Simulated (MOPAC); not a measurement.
# C5H10S (thiane) at PM3

What is the adiabatic ionisation energy of C5H10S (thiane) at PM3? 

The calculation is run with MOPAC 23.2.5.

4 further runs of the same task are left out: 4 set aside as unsound or not needed.

**Measured values to compare with.**

CRC Handbook of Chemistry and Physics quotes, for the gas at 298.15 K: heat of formation -15.2 kcal/mol.

The results are compared with them further down.

### Step 1. Starting point

C5H10S: 16 atoms, total charge 0, spin state singlet. SMILES: `C1CCSCC1`. All atoms were displaced at random from a relaxed shape. The run starts from this shape.

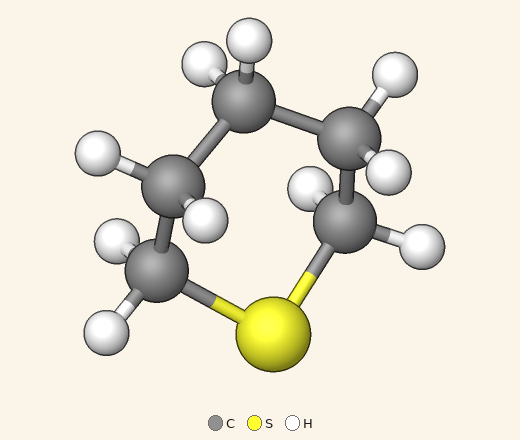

The structure, seen from a chosen angle (carbon grey, sulfur yellow, hydrogen white).

### Step 2. A structure relaxation at PM3

job.mop reads:

```
PM3 GNORM=0.02 DISP GRADIENTS MULLIK EF CYCLES=300 SINGLET THREADS=1 AUX(PRECISION=6)
C5H10S

C     -0.419877    -0.015928     1.107572
C      1.067137    -0.285495     0.847480
C      1.279323    -0.901200    -0.528784
S      0.741946     0.155962    -1.870199
C     -0.952877     0.414794    -1.313027
C     -1.043695     0.934339     0.123342
H     -0.513878     0.375855     2.137746
H     -0.938583    -0.973853     1.132297
H      1.647811     0.631310     0.920876
H      1.458782    -0.977750     1.610214
H      2.357525    -1.085542    -0.723612
H      0.799654    -1.879856    -0.608548
H     -1.496489    -0.517388    -1.381758
H     -1.413153     1.118189    -2.001008
H     -2.077400     1.096179     0.380262
H     -0.525356     1.914904     0.159886
```

Launch:

```sh
mopac job.mop
```

job.out:

```text
MOPAC v23.2.5
PM3 CALCULATION RESULTS
[...]
 *  GNORM      - EXIT WHEN GRADIENT NORM DROPS BELOW 0.020
[...]
           Empirical Formula: C5 H10 S  =    16 atoms
      MOLECULAR POINT GROUP   :   Cs
[...]
 CYCLE:     1 TIME:   0.000 TIME LEFT:  2.00D  GRAD.:    69.164 HEAT: -13.23964
[...]
 CYCLE:    54 TIME:   0.008 TIME LEFT:  2.00D  GRAD.:     0.015 HEAT: -15.78845
[...]
     SCF FIELD WAS ACHIEVED
[...]
                              SUM =        -15.78845 KCAL/MOL = FINAL HEAT OF FORMATION
          TOTAL ENERGY            =       -933.54659 EV
          ELECTRONIC ENERGY       =      -4136.76137 EV
          CORE-CORE REPULSION     =       3203.21478 EV
          COSMO AREA              =        136.84 SQUARE ANGSTROMS
          COSMO VOLUME            =        133.95 CUBIC ANGSTROMS
          GRADIENT NORM           =          0.01500          =       0.00375 PER ATOM
          IONIZATION POTENTIAL    =          8.874708 EV
          HOMO LUMO ENERGIES (EV) =         -8.875  0.574
          NO. OF FILLED LEVELS    =         18
          MOLECULAR WEIGHT        =        102.1940         POINT GROUP:  Cs
[...]
                             CARTESIAN COORDINATES
   1    C       -0.420512451    -0.059953462     1.093888670
   2    C        1.067041994    -0.272057976     0.850484051
   3    C        1.343044227    -0.896063206    -0.504190651
   4    S        0.698767040     0.078495718    -1.901577815
   5    C       -0.980134205     0.463485521    -1.309352238
   6    C       -1.020899613     0.950456280     0.126589595
   7    H       -0.574578369     0.292069882     2.132532623
   8    H       -0.960108889    -1.025537461     1.019873310
   9    H        1.605489011     0.692704690     0.944555703
  10    H        1.482690083    -0.926520965     1.642338216
  11    H        2.431114619    -0.995489111    -0.673288459
  12    H        0.927852902    -1.920285836    -0.540976764
  13    H       -1.629693853    -0.423635014    -1.426913185
[...]
              NET ATOMIC CHARGES AND DIPOLE CONTRIBUTIONS
  ATOM NO.   TYPE          CHARGE      No. of ELECS.   s-Pop       p-Pop
    1          C          -0.106011        4.1060     1.16206     2.94395
    2          C          -0.097938        4.0979     1.16060     2.93734
    3          C          -0.168937        4.1689     1.17215     2.99679
    4          S          -0.043057        6.0431     1.90829     4.13476
    5          C          -0.168915        4.1689     1.17215     2.99677
    6          C          -0.097970        4.0980     1.16061     2.93736
    7          H           0.055742        0.9443     0.94426
    8          H           0.055591        0.9444     0.94441
    9          H           0.067135        0.9329     0.93286
   10          H           0.055331        0.9447     0.94467
   11          H           0.088444        0.9116     0.91156
   12          H           0.074819        0.9252     0.92518
[...]
 DIPOLE           X         Y         Z       TOTAL
 POINT-CHG.    -0.260     0.013     0.771     0.814
 HYBRID        -0.661    -0.407     1.222     1.448
 SUM           -0.921    -0.394     1.993     2.230
[...]
 * JOB ENDED NORMALLY *
[...]
```

It took 0.12 s on 1 thread of Intel Xeon 6975P-C (Granite Rapids), shared host.

Step by step:

| step | energy from the first frame kept (eV) | largest force (eV/Å) |
| --- | --- | --- |
| 0 | 0.0000 | 1.3253 |
| 3 | -0.0744 | 0.7543 |
| 6 | -0.0872 | 0.4873 |
| 9 | -0.0939 | 0.1122 |
| 12 | -0.0968 | 0.1767 |
| 15 | -0.1003 | 0.1595 |
| 18 | -0.1061 | 0.1030 |
| 21 | -0.1100 | 0.0479 |
| 24 | -0.1104 | 0.0146 |
| 27 | -0.1104 | 0.0064 |
| 30 | -0.1105 | 0.0058 |
| 33 | -0.1105 | 0.0052 |
| 36 | -0.1105 | 0.0047 |
| 39 | -0.1105 | 0.0025 |
| 42 | -0.1105 | 0.0017 |
| 45 | -0.1105 | 0.0016 |
| 48 | -0.1105 | 0.0007 |
| 51 | -0.1105 | 0.0005 |
| 53 | -0.1105 | 0.0003 |

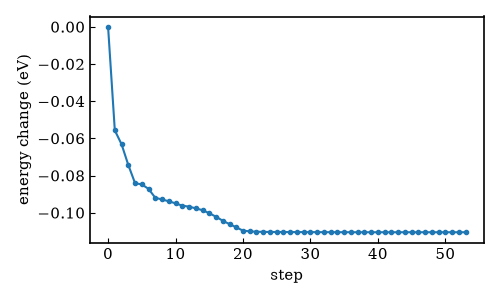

Energy along the run.

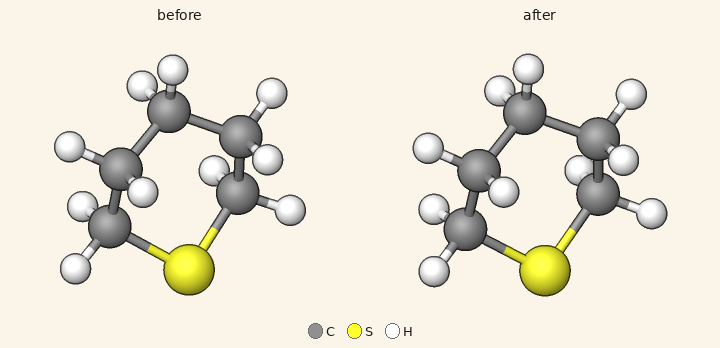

Before and after, at one scale.

After the run. Bond lengths: C1–C2 1.522 Å, C2–C3 1.517 Å, C3–S4 1.821 Å, S4–C5 1.821 Å, C1–C6 1.522 Å, C5–C6 1.517 Å, C1–H7 1.107 Å, C1–H8 1.109 Å, C2–H9 1.109 Å, C2–H10 1.108 Å, C3–H11 1.106 Å, C3–H12 1.106 Å, C5–H13 1.106 Å, C5–H14 1.106 Å, C6–H15 1.108 Å, C6–H16 1.109 Å. Some angles: C1–C2–C3 112.2°, C2–C1–C6 112.1°, C2–C3–S4 113.6°, C3–S4–C5 100.9°, S4–C5–C6 113.6°, C1–C6–C5 112.2°, C1–C2–H9 109.9°, C1–C2–H10 109.5°, C3–C2–H9 110.2°, C3–C2–H10 109.1°.

### Step 3. The doublet cation: a geometry optimisation at PM3

c5h10s.mop reads:

```
PM3 UHF DISP GNORM=0.05 CHARGE=1 CYCLES=300 THREADS=1 AUX(PRECISION=6)
C5H10S

C     -0.420512 1    -0.059953 1     1.093889 1
C      1.067042 1    -0.272058 1     0.850484 1
C      1.343044 1    -0.896063 1    -0.504191 1
S      0.698767 1     0.078496 1    -1.901578 1
C     -0.980134 1     0.463486 1    -1.309352 1
C     -1.020900 1     0.950456 1     0.126590 1
H     -0.574578 1     0.292070 1     2.132533 1
H     -0.960109 1    -1.025537 1     1.019873 1
H      1.605489 1     0.692705 1     0.944556 1
H      1.482690 1    -0.926521 1     1.642338 1
H      2.431115 1    -0.995489 1    -0.673288 1
H      0.927853 1    -1.920286 1    -0.540977 1
H     -1.629694 1    -0.423635 1    -1.426913 1
H     -1.379593 1     1.234151 1    -1.994090 1
H     -2.072398 1     1.155706 1     0.410027 1
H     -0.490383 1     1.919925 1     0.217341 1
```

Launch:

```sh
mopac c5h10s.mop
```

c5h10s.out, shortened:

```text
MOPAC v23.2.5
PM3 CALCULATION RESULTS
[...]
 *  GNORM      - EXIT WHEN GRADIENT NORM DROPS BELOW 0.050
[...]
           Empirical Formula: C5 H10 S  =    16 atoms
      MOLECULAR POINT GROUP   :   Cs
[...]
 CYCLE:     1 TIME:   0.000 TIME LEFT:  2.00D  GRAD.:    32.011 HEAT:  180.4601
[...]
 CYCLE:    69 TIME:   0.000 TIME LEFT:  2.00D  GRAD.:     0.041 HEAT:  178.4818
[...]
     SCF FIELD WAS ACHIEVED
[...]
                              SUM =        178.48183 KCAL/MOL = FINAL HEAT OF FORMATION
          TOTAL ENERGY            =       -925.12223 EV
          ELECTRONIC ENERGY       =      -4122.25670 EV
          CORE-CORE REPULSION     =       3197.13447 EV
          COSMO AREA              =        137.65 SQUARE ANGSTROMS
          COSMO VOLUME            =        133.96 CUBIC ANGSTROMS
          GRADIENT NORM           =          0.04121          =       0.01030 PER ATOM
          IONIZATION POTENTIAL    =         16.043716 EV
          ALPHA SOMO LUMO (EV)    =        -16.118 -6.021
          BETA  SOMO LUMO (EV)    =        -16.044 -7.941
          NO. OF ALPHA ELECTRONS  =         18
          NO. OF BETA  ELECTRONS  =         17
          MOLECULAR WEIGHT        =        102.1940         POINT GROUP:  Cs
[...]
                             CARTESIAN COORDINATES
[...]
              NET ATOMIC CHARGES AND DIPOLE CONTRIBUTIONS
  ATOM NO.   TYPE          CHARGE      No. of ELECS.   s-Pop       p-Pop
    1          C          -0.126108        4.1261     1.16316     2.96295
    2          C          -0.107603        4.1076     1.16223     2.94538
    3          C          -0.243952        4.2440     1.19048     3.05347
    4          S           0.683918        5.3161     1.87394     3.44214
    5          C          -0.243885        4.2439     1.19047     3.05341
    6          C          -0.107660        4.1077     1.16223     2.94543
    7          H           0.104282        0.8957     0.89572
    8          H           0.074519        0.9255     0.92548
    9          H           0.088199        0.9118     0.91180
   10          H           0.105463        0.8945     0.89454
   11          H           0.146877        0.8531     0.85312
   12          H           0.142716        0.8573     0.85728
[...]
                    (S**2)  =    0.776194
[...]
 * JOB ENDED NORMALLY *
[...]
```

It took 0.18 s on 1 thread of Intel Xeon 6975P-C (Granite Rapids), shared host.

Steps, from the record of the run:

| step | energy from the first frame kept (eV) | largest force (eV/Å) |
| --- | --- | --- |
| 0 | 0.0000 | 0.9553 |
| 3 | -0.0277 | 0.5009 |
| 6 | -0.0393 | 0.3000 |
| 9 | -0.0449 | 0.3616 |
| 12 | -0.0509 | 0.0922 |
| 15 | -0.0587 | 0.1358 |
| 18 | -0.0739 | 0.2168 |
| 21 | -0.0793 | 0.0774 |
| 24 | -0.0819 | 0.0534 |
| 27 | -0.0837 | 0.0449 |
| 30 | -0.0851 | 0.0315 |
| 33 | -0.0855 | 0.0224 |
| 36 | -0.0857 | 0.0105 |
| 39 | -0.0857 | 0.0041 |
| 42 | -0.0857 | 0.0029 |
| 45 | -0.0857 | 0.0021 |
| 48 | -0.0857 | 0.0019 |
| 51 | -0.0858 | 0.0023 |
| 54 | -0.0856 | 0.0166 |
| 57 | -0.0856 | 0.0250 |
| 60 | -0.0858 | 0.0060 |
| 63 | -0.0858 | 0.0035 |
| 66 | -0.0858 | 0.0023 |
| 68 | -0.0858 | 0.0008 |

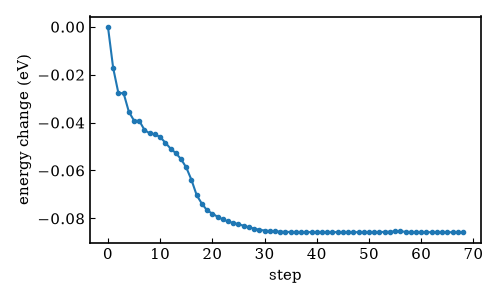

Energy along the run.

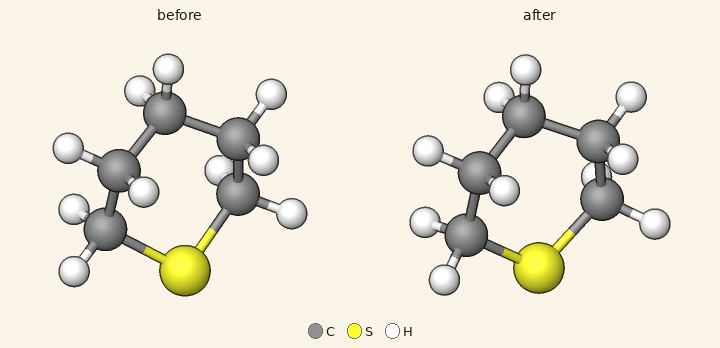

Before and after, at one scale.

After the run. Bond lengths: C1–C2 1.520 Å, C2–C3 1.518 Å, C3–S4 1.786 Å, S4–C5 1.786 Å, C1–C6 1.520 Å, C5–C6 1.518 Å, C1–H7 1.109 Å, C1–H8 1.109 Å, C2–H9 1.110 Å, C2–H10 1.110 Å, C3–H11 1.114 Å, C3–H12 1.117 Å, C5–H13 1.117 Å, C5–H14 1.114 Å, C6–H15 1.110 Å, C6–H16 1.110 Å. Some angles: C1–C2–C3 112.9°, C2–C1–C6 111.6°, C2–C3–S4 117.4°, C3–S4–C5 107.2°, S4–C5–C6 117.4°, C1–C6–C5 112.9°, C1–C2–H9 110.2°, C1–C2–H10 109.8°, C3–C2–H9 110.3°, C3–C2–H10 108.2°.

### Step 4. Results

Level: PM3.

```
                                                               quantity           value
                                    run 1, PM3: total energy at the end    -34.30720 Eh
                                              run 1, PM3: dipole moment          2.23 D
                                                run 1, PM3: HOMO energy        -8.88 eV
                                                run 1, PM3: LUMO energy         0.57 eV
                                              run 1, PM3: HOMO–LUMO gap         9.45 eV
                                          run 1, PM3: heat of formation  -15.8 kcal/mol
                                doublet cation: total energy at the end    -33.99761 Eh
                             doublet cation: HOMO energy (over α and β)       -16.04 eV
                             doublet cation: LUMO energy (over α and β)        -7.94 eV
                                      doublet cation: heat of formation  178.5 kcal/mol
                                                   doublet cation: ⟨S²⟩           0.776
adiabatic ionisation energy (to the doublet cation, no zero-point term)        8.424 eV
```

In words: The adiabatic ionisation energy (to the doublet cation, no zero-point term) is 8.42 eV (813 kJ/mol). The optimisation (run 1, PM3) took 53 steps and changed the energy by -0.111 eV. Mulliken charges (run 1, PM3) run from -0.35 on C3 to +0.17 on H14. The measured heat of formation at 298 K is -15.2 kcal/mol (CRC Handbook of Chemistry and Physics); the method is off by -0.6 kcal/mol. The optimisation (doublet cation) took 68 steps and changed the energy by -0.086 eV.
